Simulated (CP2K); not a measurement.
**C2H4 (SMILES C=C), step by step**

We compute energy and gradient (PBE/cc-pVDZ), then energy and forces (PBE/aug-cc-pVDZ), then energy and forces (PBE/cc-pVTZ), then energy and gradient (PBE/aug-cc-pVTZ), then energy and gradient (PBE/cc-pVQZ) of C2H4. 

The results are computed with CP2K 2026.2.

**Experimental background.**

Ethylene is a planar molecule of D₂h symmetry, its two CH₂ groups joined by a σ and a π bond, and the spin–spin couplings map this framework. They were measured by ¹³C NMR on gaseous, doubly enriched ¹³C₂H₄ at room temperature and extrapolated to zero density. The one-bond couplings are ¹J(C,C) = 67.92 ± 0.02 Hz and ¹J(C,H) = 156.03 ± 0.02 Hz, and ²J(C,H) is −2.55 Hz [1]. Between protons the coupling is 2.53 Hz within a CH₂ group, 11.81 Hz cis and 19.18 Hz trans across the double bond, each ± 0.02 Hz [1]. The absolute shieldings of the isolated molecule, referenced to external liquid TMS, are 64.367 ± 0.003 ppm for ¹³C and 25.462 ± 0.002 ppm for ¹H [1].

The molecular symmetry divides the vibrations into infrared-active and infrared-inactive sets. Gas-phase fundamentals quoted from earlier work include the active modes ν₇ (CH₂ wag) at 949.3, ν₁₂ (CH₂ scissoring) at 1443.5, ν₁₁ (CH stretch) at 2988.7 and ν₉ (CH stretch) at 3105.5 cm⁻¹, and the inactive ν₈ at 943 and ν₃ (scissoring) at 1342 cm⁻¹ [4]. Anharmonicity is decisive for the CH stretches, whose harmonic wavenumbers lie higher by roughly 150 cm⁻¹.

Condensed surroundings move these bands unevenly. For ethylene held in a type I clathrate hydrate at 6 K, tentative assignments put ν₇ at 949.54, a component of ν₁₂ at 1434.79, ν₁₁ at 2974.33 and ν₉ at 3090.16 cm⁻¹ [4]. The wag is thus almost unmoved, while the CH stretches fall by 14–15 cm⁻¹. Bands tentatively given to ν₈ (937.25), ν₄ (1023.79), ν₆ (1222.66) and ν₃ (1338.13 cm⁻¹) also appear there [4], presumably because the water cage lowers the symmetry. Ethylene formed by adding hydrogen atoms to C₂H₂ ice at 10 K shows ν₇ at 956 and ν₁₂ at 1437 cm⁻¹ in reflection–absorption spectra [3]; the wag is here about 7 cm⁻¹ above its gas value.

Ethylene gas flowing in argon over activated carbon gave bands at 950, 1420, 2970 and 3129 cm⁻¹ [5]. The first agrees with ν₇. The others lie 19–24 cm⁻¹ from the nearest infrared-active gas-phase fundamentals listed here, possibly because they mark maxima of rotational envelopes, and are doubtful as band origins.

The π electrons give rise to the first strong absorption in the vacuum ultraviolet. At 1 mbar, ethylene gas shows a doublet with peaks at 172.8 and 174.1 nm [6], or 7.1–7.2 eV. The peaks stand on a continuum, and added argon shifts them to the red [6]. They fall where the π→3s Rydberg transition is known to begin, overlapping the broad π→π* band, so neither is a vertical π→π* energy.

Although it has no dipole moment, the neutral molecule binds a positron: resonant annihilation in low-pressure gas gives a binding energy of 20 ± 10 meV, the wide error bar reflecting additional uncertainties in the measurement [2].

Sources

[1] "Gas-Phase Studies of NMR Shielding and Indirect Spin–Spin Coupling in 13C-Enriched Ethane and Ethylene" (2024, doi:10.3390/molecules29184460)
[2] "Effect of chlorination on positron binding to hydrocarbons: experiment and theory" (2021, arXiv:2104.05338)
[3] "Formation of complex molecules in translucent clouds: Acetaldehyde, vinyl alcohol, ketene, and ethanol via nonenergetic processing of C2H2 ice" (2020, arXiv:2002.06971)
[4] "Infrared spectroscopy of clathrate hydrates for planetary science: the ethylene case" (2021, arXiv:2104.07107)
[5] "Ethylene Elimination Using Activated Carbons Obtained from Baru (Dipteryx alata vog.) Waste and Impregnated with Copper Oxide" (2024, doi:10.3390/molecules29122717)
[6] "Absorption spectroscopy of xenon and ethylene-noble gas mixtures at high pressure: Towards Bose-Einstein condensation of vacuum ultraviolet photons" (2016, arXiv:1608.00502)

This is context; the session makes no direct comparison.

### Step 1. Starting point

C2H4 has 6 atoms, charge 0, and is taken as a singlet. As SMILES, `C=C`. The shape is that of a PBE0-D4/def2-TZVP optimisation.

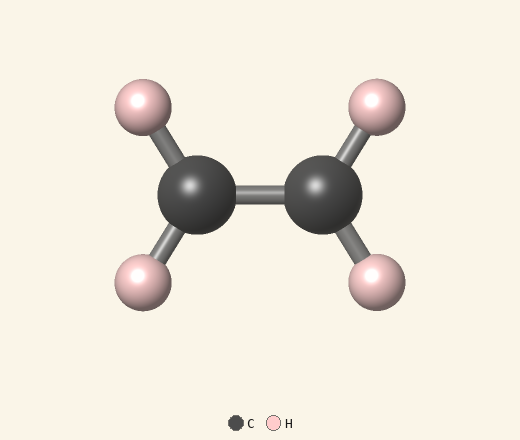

The structure, seen from a chosen angle (carbon dark grey, hydrogen pink).

### Step 2. Energy and forces at PBE/cc-pVDZ (run 1)

run.inp reads:

```
&GLOBAL
   PROJECT run
   RUN_TYPE ENERGY_FORCE
   PRINT_LEVEL MEDIUM
&END GLOBAL

&FORCE_EVAL
   METHOD QUICKSTEP
   &DFT
      BASIS_SET_FILE_NAME ./cc_pvdz.basis
      POTENTIAL_FILE_NAME POTENTIAL
      &QS
         METHOD GAPW
         EPS_DEFAULT 1.0E-10
      &END QS
      &MGRID
         CUTOFF 280
         REL_CUTOFF 50
         NGRIDS 4
      &END MGRID
      &POISSON
         PERIODIC NONE
         POISSON_SOLVER WAVELET
      &END POISSON
      &SCF
         SCF_GUESS ATOMIC
         EPS_SCF 1.0E-06
         MAX_SCF 30
         &OT
            MINIMIZER DIIS
            PRECONDITIONER FULL_SINGLE_INVERSE
         &END OT
         &OUTER_SCF
            EPS_SCF 1.0E-06
            MAX_SCF 5
         &END OUTER_SCF
      &END SCF
      &XC
         &XC_FUNCTIONAL
            &GGA_X_PBE
            &END GGA_X_PBE
            &GGA_C_PBE
            &END GGA_C_PBE
         &END XC_FUNCTIONAL
      &END XC
      &PRINT
         &MOMENTS
            PERIODIC F
            REFERENCE COM
            MAX_MOMENT 1
         &END MOMENTS
         &MO_CUBES
            NLUMO 1
            NHOMO -1
            WRITE_CUBE F
         &END MO_CUBES
         &HIRSHFELD OFF
         &END HIRSHFELD
      &END PRINT
   &END DFT
   &SUBSYS
      &CELL
         ABC 11 11 11
         PERIODIC NONE
      &END CELL
      &COORD
         SCALED T
         C    0.49204773   0.44182364   0.48701727
         C    0.50795045   0.55817636   0.51298364
         H    0.50290409   0.37156909   0.55535909
         H    0.46750227   0.41190000   0.39631909
         H    0.49707955   0.62843091   0.44464545
         H    0.53249773   0.58809909   0.60368091
      &END COORD
      &KIND C
         BASIS_SET cc-pVDZ
         POTENTIAL ALL
      &END KIND
      &KIND H
         BASIS_SET cc-pVDZ
         POTENTIAL ALL
      &END KIND
   &END SUBSYS
   &PRINT
      &FORCES ON
      &END FORCES
   &END PRINT
&END FORCE_EVAL
```

Run with:

```console
$ OMP_NUM_THREADS=2 cp2k.psmp -i run.inp > run.out 2>&1
```

Log:

```text
CP2K| version string:                                       CP2K version 2026.2
[...]
 GLOBAL| Method name                                                        CP2K
[...]
 GLOBAL| Run type                                                   ENERGY_FORCE
[...]
 DFT| Spin restricted Kohn-Sham (RKS) calculation                            RKS
 DFT| Multiplicity                                                             1
[...]
 DFT| Charge                                                                   0
[...]
 FUNCTIONAL| GGA_X_PBE:
[...]
 FUNCTIONAL| GGA_C_PBE:
[...]
 QS| Method:                                                                GAPW
[...]
 QS| Density cutoff [a.u.]:                                                140.0
[...]
 QS| Relative density cutoff [a.u.]:                                        25.0
[...]
                             - Atoms:                                          6
[...]
                             - Spherical basis functions:                     48
[...]
 Number of electrons:                                                         16
[...]
     1 OT DIIS     0.80E-01    1.1     0.77543397       -68.6686597387 -6.87E+01
[...]
    10 OT DIIS     0.80E-01    0.7     0.00000060       -78.4697959813 -3.61E-11
  *** SCF run converged in    10 steps ***
[...]
  Overlap energy of the core charge distribution:               0.00000981692347
  Self energy of the core charge distribution:                -63.86738907357999
  Core Hamiltonian energy:                                    -12.70072249425252
  Hartree energy:                                              26.02331816690742
  Exchange-correlation energy:                                 -5.05204926480285
[...]
 HOMO - LUMO gap [eV] :    5.958689
 ENERGY| Total FORCE_EVAL ( QS ) energy [hartree]            -78.469795981271545
[...]
```

It took 53 s on 2 threads of Arm Neoverse V1, shared host; peak memory 0.78 GiB.

### Step 3. Energy and gradient at PBE/aug-cc-pVDZ (run 2)

qs.inp reads:

```
&global
  project qs
  run_type ENERGY_FORCE
  print_level MEDIUM
&end global
&force_eval
  method QUICKSTEP
  &dft
    basis_set_file_name ./aug_cc_pvdz.basis
    potential_file_name POTENTIAL
    &qs
      method GAPW
      eps_default 1.0E-10
    &end qs
    &mgrid
      cutoff 280
      rel_cutoff 50
      ngrids 4
    &end mgrid
    &poisson
      periodic NONE
      poisson_solver WAVELET
    &end poisson
    &scf
      scf_guess ATOMIC
      eps_scf 1.0E-06
      max_scf 30
      &ot
        minimizer DIIS
        preconditioner FULL_SINGLE_INVERSE
      &end ot
      &outer_scf
        eps_scf 1.0E-06
        max_scf 5
      &end outer_scf
    &end scf
    &xc
      &xc_functional
        &gga_x_pbe
        &end gga_x_pbe
        &gga_c_pbe
        &end gga_c_pbe
      &end xc_functional
    &end xc
    &print
      &moments
        periodic F
        reference COM
        max_moment 1
      &end moments
      &mo_cubes
        nlumo 1
        nhomo -1
        write_cube F
      &end mo_cubes
      &hirshfeld OFF
      &end hirshfeld
    &end print
  &end dft
  &subsys
    &cell
      abc 11 11 11
      periodic NONE
    &end cell
    &coord
      SCALED T
      C    0.49204773   0.44182364   0.48701727
      C    0.50795045   0.55817636   0.51298364
      H    0.50290409   0.37156909   0.55535909
      H    0.46750227   0.41190000   0.39631909
      H    0.49707955   0.62843091   0.44464545
      H    0.53249773   0.58809909   0.60368091
    &end coord
    &kind C
      basis_set aug-cc-pVDZ
      potential ALL
    &end kind
    &kind H
      basis_set aug-cc-pVDZ
      potential ALL
    &end kind
  &end subsys
  &print
    &forces ON
    &end forces
  &end print
&end force_eval
```

Run with:

```console
$ OMP_NUM_THREADS=2 cp2k.psmp -i qs.inp > qs.out 2>&1
```

Log:

```text
CP2K| version string:                                       CP2K version 2026.2
[...]
 GLOBAL| Method name                                                        CP2K
[...]
 GLOBAL| Run type                                                   ENERGY_FORCE
[...]
 DFT| Spin restricted Kohn-Sham (RKS) calculation                            RKS
 DFT| Multiplicity                                                             1
[...]
 DFT| Charge                                                                   0
[...]
 FUNCTIONAL| GGA_X_PBE:
[...]
 FUNCTIONAL| GGA_C_PBE:
[...]
 QS| Method:                                                                GAPW
[...]
 QS| Density cutoff [a.u.]:                                                140.0
[...]
 QS| Relative density cutoff [a.u.]:                                        25.0
[...]
                             - Atoms:                                          6
[...]
                             - Spherical basis functions:                     82
[...]
 Number of electrons:                                                         16
[...]
     1 OT DIIS     0.80E-01    1.2     0.57910821       -75.2791073956 -7.53E+01
[...]
    10 OT DIIS     0.80E-01    0.9     0.00000090       -78.4769547119 -4.97E-11
  *** SCF run converged in    10 steps ***
[...]
  Overlap energy of the core charge distribution:               0.00000981692347
  Self energy of the core charge distribution:                -63.86738907357999
  Core Hamiltonian energy:                                    -12.68788343104704
  Hartree energy:                                              25.98454643926344
  Exchange-correlation energy:                                 -5.04006529107345
[...]
 HOMO - LUMO gap [eV] :    5.762344
 ENERGY| Total FORCE_EVAL ( QS ) energy [hartree]            -78.476954711907524
[...]
```

Run time: 64 s. Hardware: 2 threads of Arm Neoverse V1, shared host; peak memory 0.78 GiB.

Runs 3 to 4 aren't shown in full; the table further down has their settings and results.

### Step 4. Energy and forces at PBE/cc-pVQZ (run 5)

mol.inp reads:

```
&GLOBAL
  PROJECT_NAME mol
  RUN_TYPE ENERGY_FORCE
  PRINT_LEVEL MEDIUM
&END

&FORCE_EVAL
  METHOD QS
  &DFT
    BASIS_SET_FILE_NAME ./cc_pvqz.basis
    POTENTIAL_FILE_NAME POTENTIAL
    CHARGE 0
    MULTIPLICITY 1
    &QS
      METHOD GAPW
      EPS_DEFAULT 1.0E-10
    &END
    &MGRID
      CUTOFF 280
      REL_CUTOFF 50
      NGRIDS 4
    &END
    &POISSON
      PERIODIC NONE
      POISSON_SOLVER WAVELET
    &END
    # self-consistent field
    &SCF
      SCF_GUESS ATOMIC
      EPS_SCF 1.0E-06
      MAX_SCF 30
      &OT ON
        MINIMIZER DIIS
        PRECONDITIONER FULL_SINGLE_INVERSE
      &END
      &OUTER_SCF
        EPS_SCF 1.0E-06
        MAX_SCF 5
      &END
    &END
    # functional
    &XC
      &XC_FUNCTIONAL
        &GGA_X_PBE
        &END
        &GGA_C_PBE
        &END
      &END
    &END
    &PRINT
      &MOMENTS
        PERIODIC F
        REFERENCE COM
        MAX_MOMENT 1
      &END
      &MO_CUBES
        NLUMO 1
        NHOMO -1
        WRITE_CUBE F
      &END
      &HIRSHFELD OFF
      &END
    &END
  &END
  # atoms, cell and kinds
  &SUBSYS
    &CELL
      ABC [angstrom] 11 11 11
      PERIODIC NONE
    &END
    &COORD
      SCALED T
      C    0.49204773   0.44182364   0.48701727
      C    0.50795045   0.55817636   0.51298364
      H    0.50290409   0.37156909   0.55535909
      H    0.46750227   0.41190000   0.39631909
      H    0.49707955   0.62843091   0.44464545
      H    0.53249773   0.58809909   0.60368091
    &END
    &KIND C
      BASIS_SET cc-pVQZ
      POTENTIAL ALL
    &END
    &KIND H
      BASIS_SET cc-pVQZ
      POTENTIAL ALL
    &END
  &END
  # extra output
  &PRINT
    &FORCES ON
    &END
  &END
&END
```

Run with:

```console
$ OMP_NUM_THREADS=2 cp2k.psmp mol.inp > mol.out
```

Log:

```text
CP2K| version string:                                       CP2K version 2026.2
[...]
 GLOBAL| Method name                                                        CP2K
[...]
 GLOBAL| Run type                                                   ENERGY_FORCE
[...]
 DFT| Spin restricted Kohn-Sham (RKS) calculation                            RKS
 DFT| Multiplicity                                                             1
[...]
 DFT| Charge                                                                   0
[...]
 FUNCTIONAL| GGA_X_PBE:
[...]
 FUNCTIONAL| GGA_C_PBE:
[...]
 QS| Method:                                                                GAPW
[...]
 QS| Density cutoff [a.u.]:                                                140.0
[...]
 QS| Relative density cutoff [a.u.]:                                        25.0
[...]
                             - Atoms:                                          6
[...]
                             - Spherical basis functions:                    230
[...]
 Number of electrons:                                                         16
[...]
     1 OT DIIS     0.80E-01    1.3     0.35782003       -72.8495238914 -7.28E+01
[...]
     8 OT DIIS     0.80E-01    0.9     0.00000067       -78.5054694587 -2.02E-10
  *** SCF run converged in     8 steps ***
[...]
  Overlap energy of the core charge distribution:               0.00000981692347
  Self energy of the core charge distribution:                -63.86738907357999
  Core Hamiltonian energy:                                    -12.61187436445168
  Hartree energy:                                              25.73011210410051
  Exchange-correlation energy:                                 -4.96374851216762
[...]
 HOMO - LUMO gap [eV] :    5.832609
 ENERGY| Total FORCE_EVAL ( QS ) energy [hartree]            -78.505469458639553
[...]
```

Run time: 67 s. Hardware: 2 threads of Arm Neoverse V1, shared host; peak memory 0.79 GiB.

### Step 5. The series

| run | level | energy (Eh) | dipole moment (D) | HOMO energy (eV) | LUMO energy (eV) | wall time |
| --- | --- | --- | --- | --- | --- | --- |
| 1 | PBE/cc-pVDZ | -78.469796 | 0.00 | -6.57 | -0.62 | 53 s |
| 2 | PBE/aug-cc-pVDZ | -78.476955 | 0.00 | -6.78 | -1.01 | 64 s |
| 3 | PBE/cc-pVTZ | -78.499319 | 0.00 | -6.73 | -0.86 | 50 s |
| 4 | PBE/aug-cc-pVTZ | -78.500305 | 0.00 | -6.80 | -1.04 | 67 s |
| 5 | PBE/cc-pVQZ | -78.505469 | 0.00 | -6.77 | -0.94 | 67 s |

Convergence of the total energy of singlet C2H4 with the basis set, against the last point:

| basis set | from the last (mEh) | wall time |
| --- | --- | --- |
| cc-pVDZ | +35.673 | 53 s |
| aug-cc-pVDZ | +28.515 | 64 s |
| cc-pVTZ | +6.150 | 50 s |
| aug-cc-pVTZ | +5.165 | 67 s |
| cc-pVQZ | +0.000 | 67 s |

Convergence of the HOMO energy of singlet C2H4 with the basis set, against the last point:

| basis set | from the last (eV) | wall time |
| --- | --- | --- |
| cc-pVDZ | +0.1974 | 53 s |
| aug-cc-pVDZ | -0.0038 | 64 s |
| cc-pVTZ | +0.0385 | 50 s |
| aug-cc-pVTZ | -0.0248 | 67 s |
| cc-pVQZ | +0.0000 | 67 s |

### Step 6. Results

| quantity | value |
| --- | --- |
| run 5, PBE/cc-pVQZ: total energy | -78.50547 Eh |
| run 5, PBE/cc-pVQZ: dipole moment | 0.00 D |
| run 5, PBE/cc-pVQZ: HOMO energy | -6.77 eV |
| run 5, PBE/cc-pVQZ: LUMO energy | -0.94 eV |
| run 5, PBE/cc-pVQZ: HOMO–LUMO gap | 5.83 eV |
| run 5, PBE/cc-pVQZ: largest force on an atom | 0.328 eV/Å |

What this shows: For the total energy of singlet C2H4 to stay within 10 mEh of the last point, cc-pVTZ is the first point of the series from which all later ones do (50 s against 67 s). For the HOMO energy of singlet C2H4 to stay within 0.1 eV of the last point, aug-cc-pVDZ is the first point of the series from which all later ones do (64 s against 67 s). The HOMO–LUMO gap runs from 5.76 eV (PBE/aug-cc-pVTZ) to 5.96 eV (PBE/cc-pVDZ). All runs together took 5 min, the longest 67 s.
